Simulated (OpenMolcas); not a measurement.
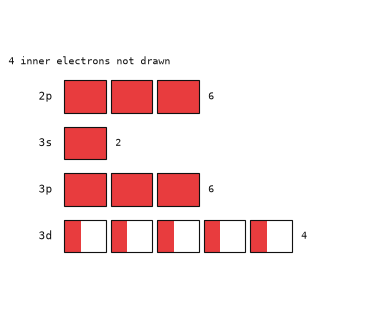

The outer shells of the leading configuration of the lowest level: a box for each of the 2l + 1 orbitals, shaded by the share of the shell that is filled, with the electron count at the right.

# Multiconfigurational calculation for Mn³⁺ (part 1 of 2)

System: Mn³⁺, among 4 point charges of −2.5 e at 1.91 Å, tetrahedron (Td), whose field is part of the energies.
Method: state-averaged CASSCF, active space 4 electrons in the shell 3d, basis ANO-RCC-VDZP, DKH2 scalar Hamiltonian, spin-orbit coupling by RASSI with atomic mean-field integrals (OpenMolcas).

## The input
```
&GATEWAY
Coord
1

Mn 0.0 0.0 0.0
Basis=ANO-RCC-VDZP
Group=NoSym
NoMove
AngMom=0.0 0.0 0.0
AMFI
XField
4 Angstrom 0
1.102739 1.102739 1.102739 -2.500000
1.102739 -1.102739 -1.102739 -2.500000
-1.102739 1.102739 -1.102739 -2.500000
-1.102739 -1.102739 1.102739 -2.500000
&SEWARD
&RASSCF
FileOrb=start.orb
Symmetry=1
Spin=5
nActEl=4 0 0
Inactive=9
Ras2=5
CIRoot=5 5 1
SDav=5
CIMx=300
Iter=120 100
PrWF=0.3
OrbListing=Nothing
MaxOrb=0
>>> COPY $Project.JobIph JOB001
&RASSCF
FileOrb=start.orb
Symmetry=1
Spin=3
nActEl=4 0 0
Inactive=9
Ras2=5
CIRoot=45 45 1
SDav=45
CIMx=300
Iter=120 100
PrWF=0.3
OrbListing=Nothing
MaxOrb=0
>>> COPY $Project.JobIph JOB002
&RASSCF
FileOrb=start.orb
Symmetry=1
Spin=1
nActEl=4 0 0
Inactive=9
Ras2=5
CIRoot=50 50 1
SDav=50
CIMx=300
Iter=120 100
PrWF=0.3
OrbListing=Nothing
MaxOrb=0
>>> COPY $Project.JobIph JOB003
&RASSI
NrOfJobIphs=3 5 45 50
1 2 3 4 5
1 2 3 4 5 6 7 8 9 10 11 12 13 14 15 16 17 18 19 20 21 22 23 24 25 26 27
28 29 30 31 32 33 34 35 36 37 38 39 40 41 42 43 44 45
1 2 3 4 5 6 7 8 9 10 11 12 13 14 15 16 17 18 19 20 21 22 23 24 25 26 27
28 29 30 31 32 33 34 35 36 37 38 39 40 41 42 43 44 45 46 47 48 49 50
IphNames
JOB001
JOB002
JOB003
EJob
SpinOrbit
DIPRint=1.0
SOCoupling=1000.0
Subsets=2
Property=9
'ANGMOM' 1 'ANGMOM' 2 'ANGMOM' 3 'MLTPL  1' 1 'MLTPL  1' 2 'MLTPL  1' 3
'AMFI' 1 'AMFI' 2 'AMFI' 3
SOProperty=3
'ANGMOM' 1 'ANGMOM' 2 'ANGMOM' 3
```

The file start.orb holds starting orbitals from an earlier step. A driver script formed the levels outside the program, from RASSI's spin-orbit matrix and the active-space energies, averaged over the components of each term or state.

Run as:
```bash
OMP_NUM_THREADS=1 MOLCAS_MEM=1689 MOLCAS_PROJECT=a pymolcas a.inp > a.log  # once for each step of the input, in one work folder
```

## Log (extracts)
```
--- SEWARD ---
Basis set label: MN.ANO-RCC...5S4P2D1F.

      Electronic valence basis set:
      ------------------
      Associated Effective Charge  25.000000 au
      Associated Actual Charge     25.000000 au
      Nuclear Model: Point charge

      Shell  nPrim  nBasis  Cartesian Spherical Contaminant
         s      21       5        X
         p      15       4        X
         d      10       2                 X
         f       6       1                 X
                  Relativistic Douglas-Kroll-Hess integrals:
                    - DKH order of Hamiltonian: 2
                    - DKH order of Properties : 0
                  Atomic mean-field integrals
--- RASSCF ---
Wave function specifications:
      -----------------------------

      Number of closed shell electrons          18
      Number of electrons in active shells       4
      Max number of holes in RAS1 space          0
      Max nr of electrons in RAS3 space          0
      Number of inactive orbitals                9
      Number of active orbitals                  5
      Number of secondary orbitals              20
      Spin quantum number                      2.0
      State symmetry                             1
Orbital specifications:
      -----------------------

      Symmetry species                           1
                                                 a
      Frozen orbitals                            0
      Inactive orbitals                          9
      Active orbitals                            5
      RAS1 orbitals                              0
      RAS2 orbitals                              5
      RAS3 orbitals                              0
      Secondary orbitals                        20
      Deleted orbitals                           0
      Number of basis functions                 34
      Number of CSFs                             5
      Number of root(s) required                 5
      Iter CI   SX   CI       RASSCF       Energy    max ROT     max BLB   max BLB  Level Ln srch  Step   QN
          iter iter root      energy       change     param      element    value   shift minimum  type update
 Nr of preliminary CI iterations:   1
      Total energies have been shifted. Add                -1000.00 au
        1   1    7    0  -163.54109066    0.00E+00  -1.68E-01*   7  20 1 -3.33E-01*  0.07   0.00    SX    NO
        2   1    7    0  -163.70032363   -1.59E-01*  5.13E-02    9  22 1  2.16E-01*  0.34   0.00    SX    NO
        3   1    7    0  -163.72017164   -1.98E-02* -2.39E-02    7  20 1 -6.22E-02*  0.22   0.00    SX    NO
        4   1    7    0  -163.72274838   -2.58E-03* -1.01E-02    9  22 1  3.15E-02*  0.27   0.00    SX    NO
        5   1    6    0  -163.72328976   -5.41E-04* -3.14E-03    7  20 1 -1.33E-02*  0.25   0.70    QN   YES
        6   1    5    0  -163.72341628   -1.27E-04* -6.40E-05    9  10 1  2.07E-04*  0.26   1.01    QN   YES
        7   1    4    0  -163.72341637   -8.84E-08*  3.40E-05    8  13 1  7.58E-05   0.26   1.37    QN   YES
        8   1    4    0  -163.72341638   -9.60E-09  -2.21E-06    7  11 1  5.47E-06   0.26   1.04    QN   YES
      Convergence after  8 iterations
        9   1    4    0  -163.72341638   -8.41E-11  -2.21E-06    7  24 1 -1.43E-06   0.26   1.04    QN   YES
      Natural orbitals and occupation numbers for root  1
      sym 1:   1.000000   1.000000   1.000000   0.000000   1.000000
      Natural orbitals and occupation numbers for root  2
      sym 1:  -0.000000   1.000000   1.000000   1.000000   1.000000
      Natural orbitals and occupation numbers for root  3
      sym 1:   1.000000  -0.000000   1.000000   1.000000   1.000000
::    RASSCF root number  1 Total energy:  -1163.72716047
::    RASSCF root number  2 Total energy:  -1163.72716047
::    RASSCF root number  3 Total energy:  -1163.72716047
::    RASSCF root number  4 Total energy:  -1163.71780024
::    RASSCF root number  5 Total energy:  -1163.71780024
--- RASSCF ---
Wave function specifications:
      -----------------------------

      Number of closed shell electrons          18
      Number of electrons in active shells       4
      Max number of holes in RAS1 space          0
      Max nr of electrons in RAS3 space          0
      Number of inactive orbitals                9
      Number of active orbitals                  5
      Number of secondary orbitals              20
      Spin quantum number                      1.0
      State symmetry                             1
Orbital specifications:
      -----------------------

      Symmetry species                           1
                                                 a
      Frozen orbitals                            0
      Inactive orbitals                          9
      Active orbitals                            5
      RAS1 orbitals                              0
      RAS2 orbitals                              5
      RAS3 orbitals                              0
      Secondary orbitals                        20
      Deleted orbitals                           0
      Number of basis functions                 34
      Number of CSFs                            45
      Number of root(s) required                45
      Iter CI   SX   CI       RASSCF       Energy    max ROT     max BLB   max BLB  Level Ln srch  Step   QN
          iter iter root      energy       change     param      element    value   shift minimum  type update
 Nr of preliminary CI iterations:   1
      Total energies have been shifted. Add                -1000.00 au
        1   1    7    0  -163.56049332    0.00E+00  -1.63E-02   12  25 1 -1.81E-02*  0.25   0.00    SX    NO
        2   1    6    0  -163.56172138   -1.23E-03* -3.58E-03    9  22 1 -1.94E-02*  0.23   0.00    SX    NO
        3   1    6    0  -163.56185699   -1.36E-04*  2.43E-03    9  22 1  5.02E-03*  0.24   0.00    SX    NO
        4   1    6    0  -163.56188096   -2.40E-05*  9.55E-04    9  22 1 -3.09E-03*  0.24   0.00    SX    NO
        5   1    6    0  -163.56188575   -4.79E-06* -3.23E-04    9  22 1  1.26E-03*  0.24   0.69    QN   YES
        6   1    4    0  -163.56188702   -1.27E-06*  5.99E-06    9  22 1 -1.84E-05   0.24   1.00    QN   YES
        7   1    3    0  -163.56188702   -8.41E-10  -1.21E-06    9  22 1 -5.02E-06   0.24   1.28    QN   YES
      Convergence after  7 iterations
        8   1    3    0  -163.56188702   -4.52E-11  -1.21E-06    8  13 1  2.56E-07   0.24   1.28    QN   YES
      Natural orbitals and occupation numbers for root  1
      sym 1:   0.793735   0.296242   1.640666   0.302054   0.967304
      Natural orbitals and occupation numbers for root  2
      sym 1:   0.307458   0.296123   1.632570   0.787912   0.975937
      Natural orbitals and occupation numbers for root  3
      sym 1:   0.793226   0.296204   0.968063   0.302553   1.639954
::    RASSCF root number  1 Total energy:  -1163.62548597
::    RASSCF root number  2 Total energy:  -1163.62548597
::    RASSCF root number  3 Total energy:  -1163.62548597
::    RASSCF root number  4 Total energy:  -1163.62174400
::    RASSCF root number  5 Total energy:  -1163.62174400
::    RASSCF root number  6 Total energy:  -1163.62174400
::    RASSCF root number  7 Total energy:  -1163.61696063
::    RASSCF root number  8 Total energy:  -1163.61696063
::    RASSCF root number  9 Total energy:  -1163.61696063
::    RASSCF root number 10 Total energy:  -1163.61434261
::    RASSCF root number 11 Total energy:  -1163.61434261
::    RASSCF root number 12 Total energy:  -1163.60667264
::    RASSCF root number 13 Total energy:  -1163.60667264
::    RASSCF root number 14 Total energy:  -1163.60667264
::    RASSCF root number 15 Total energy:  -1163.60261884
::    RASSCF root number 16 Total energy:  -1163.60261884
::    RASSCF root number 17 Total energy:  -1163.60261884
::    RASSCF root number 18 Total energy:  -1163.59931911
::    RASSCF root number 19 Total energy:  -1163.59931911
::    RASSCF root number 20 Total energy:  -1163.59931911
::    RASSCF root number 21 Total energy:  -1163.59772767
::    RASSCF root number 22 Total energy:  -1163.59399312
::    RASSCF root number 23 Total energy:  -1163.59399312
::    RASSCF root number 24 Total energy:  -1163.59399312
::    RASSCF root number 25 Total energy:  -1163.58952756
::    RASSCF root number 26 Total energy:  -1163.58952756
::    RASSCF root number 27 Total energy:  -1163.58441706
::    RASSCF root number 28 Total energy:  -1163.58441706
::    RASSCF root number 29 Total energy:  -1163.58441706
::    RASSCF root number 30 Total energy:  -1163.58387638
--- RASSCF ---
Wave function specifications:
      -----------------------------

      Number of closed shell electrons          18
      Number of electrons in active shells       4
      Max number of holes in RAS1 space          0
      Max nr of electrons in RAS3 space          0
      Number of inactive orbitals                9
      Number of active orbitals                  5
      Number of secondary orbitals              20
      Spin quantum number                      0.0
      State symmetry                             1
Orbital specifications:
      -----------------------

      Symmetry species                           1
                                                 a
      Frozen orbitals                            0
      Inactive orbitals                          9
      Active orbitals                            5
      RAS1 orbitals                              0
      RAS2 orbitals                              5
      RAS3 orbitals                              0
      Secondary orbitals                        20
      Deleted orbitals                           0
      Number of basis functions                 34
      Number of CSFs                            50
      Number of root(s) required                50
      Iter CI   SX   CI       RASSCF       Energy    max ROT     max BLB   max BLB  Level Ln srch  Step   QN
          iter iter root      energy       change     param      element    value   shift minimum  type update
 Nr of preliminary CI iterations:   1
      Total energies have been shifted. Add                -1000.00 au
        1   1    6    0  -163.48182352    0.00E+00  -7.28E-03   12  25 1 -8.05E-03*  0.24   0.00    SX    NO
        2   1    6    0  -163.48213250   -3.09E-04*  1.73E-03    8  20 1 -9.73E-03*  0.22   0.00    SX    NO
        3   1    6    0  -163.48216854   -3.60E-05* -1.15E-03    8  20 1  2.65E-03*  0.23   0.00    SX    NO
        4   1    6    0  -163.48217521   -6.68E-06* -4.69E-04    8  20 1 -1.63E-03*  0.23   0.00    SX    NO
        5   1    5    0  -163.48217662   -1.40E-06*  1.59E-04    8  20 1  6.84E-04*  0.23   0.68    QN   YES
        6   1    4    0  -163.48217701   -3.93E-07*  3.24E-06    8  20 1 -9.69E-06   0.23   1.00    QN   YES
        7   1    3    0  -163.48217701   -1.97E-10   9.17E-07    8  20 1 -2.48E-06   0.23   1.27    QN   YES
      Convergence after  7 iterations
        8   1    3    0  -163.48217701   -1.21E-11   9.17E-07    8  24 1  7.99E-08   0.23   1.27    QN   YES
      Natural orbitals and occupation numbers for root  1
      sym 1:   0.135923   0.135923   1.796115   0.135923   1.796115
      Natural orbitals and occupation numbers for root  2
      sym 1:   0.132445   0.961294   1.778392   0.093664   1.034205
      Natural orbitals and occupation numbers for root  3
      sym 1:   0.965052   0.094059   1.030761   0.128298   1.781832
::    RASSCF root number  1 Total energy:  -1163.58115038
::    RASSCF root number  2 Total energy:  -1163.57527303
::    RASSCF root number  3 Total energy:  -1163.57527303
::    RASSCF root number  4 Total energy:  -1163.57527303
::    RASSCF root number  5 Total energy:  -1163.56960950
::    RASSCF root number  6 Total energy:  -1163.56960950
::    RASSCF root number  7 Total energy:  -1163.56960950
::    RASSCF root number  8 Total energy:  -1163.56346591
::    RASSCF root number  9 Total energy:  -1163.56346591
::    RASSCF root number 10 Total energy:  -1163.56140659
::    RASSCF root number 11 Total energy:  -1163.56068435
::    RASSCF root number 12 Total energy:  -1163.56068435
::    RASSCF root number 13 Total energy:  -1163.56068435
::    RASSCF root number 14 Total energy:  -1163.56011236
::    RASSCF root number 15 Total energy:  -1163.55719279
::    RASSCF root number 16 Total energy:  -1163.55719279
::    RASSCF root number 17 Total energy:  -1163.55719279
::    RASSCF root number 18 Total energy:  -1163.55362326
::    RASSCF root number 19 Total energy:  -1163.55362326
::    RASSCF root number 20 Total energy:  -1163.54758631
::    RASSCF root number 21 Total energy:  -1163.54758631
::    RASSCF root number 22 Total energy:  -1163.54758631
::    RASSCF root number 23 Total energy:  -1163.52683037
::    RASSCF root number 24 Total energy:  -1163.52018950
::    RASSCF root number 25 Total energy:  -1163.52018950
::    RASSCF root number 26 Total energy:  -1163.52018950
::    RASSCF root number 27 Total energy:  -1163.50957423
::    RASSCF root number 28 Total energy:  -1163.50957423
::    RASSCF root number 29 Total energy:  -1163.48550618
::    RASSCF root number 30 Total energy:  -1163.48320796
```

(Continued in part 2.) Outcome of the run: converged.

Timing: a run of the OpenMolcas calculation behind this took 38 s on one thread of Intel Xeon Platinum 8488C (Sapphire Rapids). The host was shared with other jobs.
